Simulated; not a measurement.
# The crystal structure of CuSe₂

CuSe₂, cubic, space group Pa3̄ (No. 205), with a = 6.255 Å. The picture shows the structure after relaxing cell and atoms with RPBE.

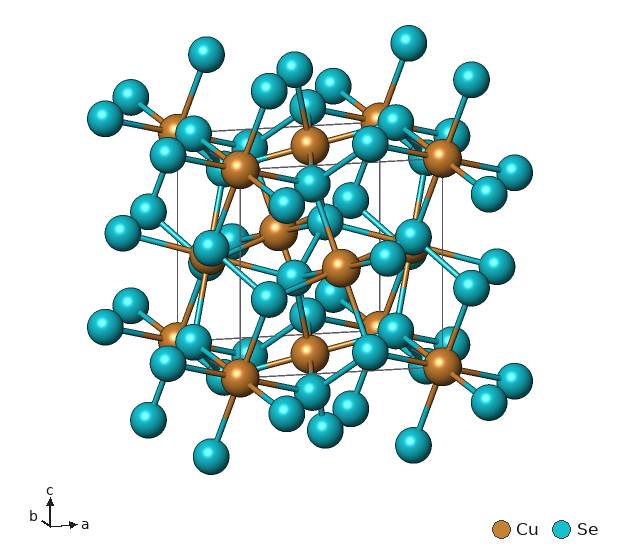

Thin lines mark the conventional cell. Atoms beyond the cell are drawn where they complete the neighbours of those inside.

## Exercises

1. By how many Se atoms is Cu surrounded, and in which shape?
2. And seen from Se: to which atoms is it bound?

## Answers

1. Six Se, at the corners of an octahedron, 2.63 Å away.
2. To three Cu and one Se.

Whether CuSe₂ takes this structure at room conditions isn't tested here.

Run time: 49 s on 4 threads of Arm Neoverse V2, shared host (cell relaxation, RPBE, CuSe2, 12 atoms, k-mesh 6×6×6, cutoff 420 eV).
